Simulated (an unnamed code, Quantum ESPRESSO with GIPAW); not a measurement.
# SiP₂O₇: the ¹⁷O central transition at 9.4 and 18.8 T

SiP₂O₇, hexagonal, space group P6₃ (No. 173). GIPAW with PBE, as programmed for Quantum ESPRESSO, gave the shielding tensors, after the atoms had been relaxed in the given cell. The field gradients at the nuclei come from a PBE calculation by the unnamed code on the same atoms. ¹⁷O has spin 5/2. Drawn is its central transition under fast spinning, to second order in the quadrupolar coupling, with 6.7 ppm of broadening; dotted lines mark the isotropic shifts.

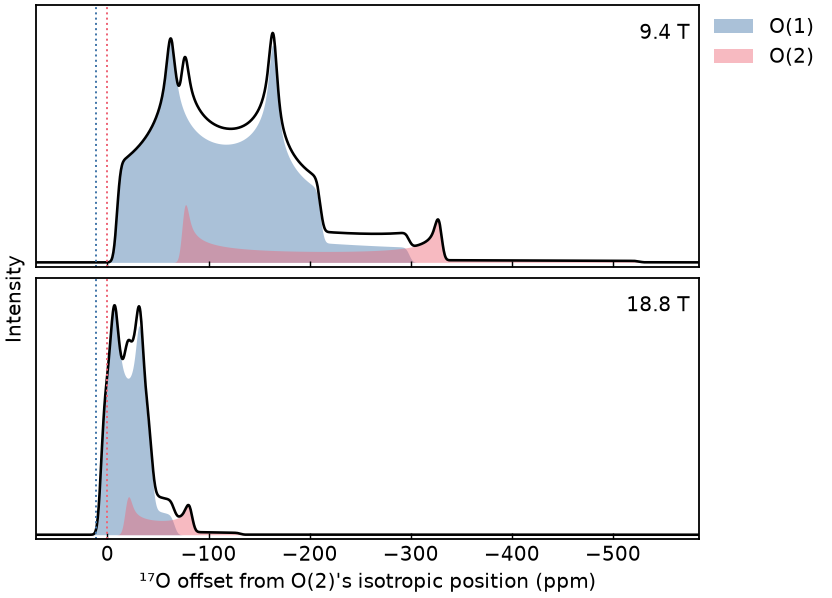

```
site                          neighbours  atoms in the computed cell  offset (ppm)  C_Q (MHz)     η
O(1)  one P and one Si at 1.53 to 1.77 Å                          12          11.6       7.74  0.30
O(2)       the bridge P–O–P (angle 180°)                           2           0.0      10.17  0.00
```

The steps and horns of the line aren't separate sites; they belong to crystallites turned differently against the field. In silica, couplings of ¹⁷O computed this way come out about a tenth above measured ones. The second-order effect pulls the line to the right of its isotropic position, the centre of gravity of O(2) by 210.6 ppm at 9.4 T and by 52.6 ppm at 18.8 T. In ppm it falls with the square of the field, so the line also narrows by the same factor, 4.0. A first run gave the cell a pressure of 22 GPa, so it stands for a compressed form.

Wall times in the study that this comes from, which may hold more runs than are used here (PBE, SiP2O7, 20 atoms, k-mesh 4×4×2), on shared hosts:

| program | run | cutoff | hardware | wall time |
| --- | --- | --- | --- | --- |
| unnamed code | SCF and fields at the nuclei | 420 eV | 4 threads of Arm Neoverse V1 | 4.1 s |

Each time is that of one step. Some steps read the files of earlier runs, which need not all be listed here.

[This study's Quantum ESPRESSO runs used a patched development version (8.0dev).]
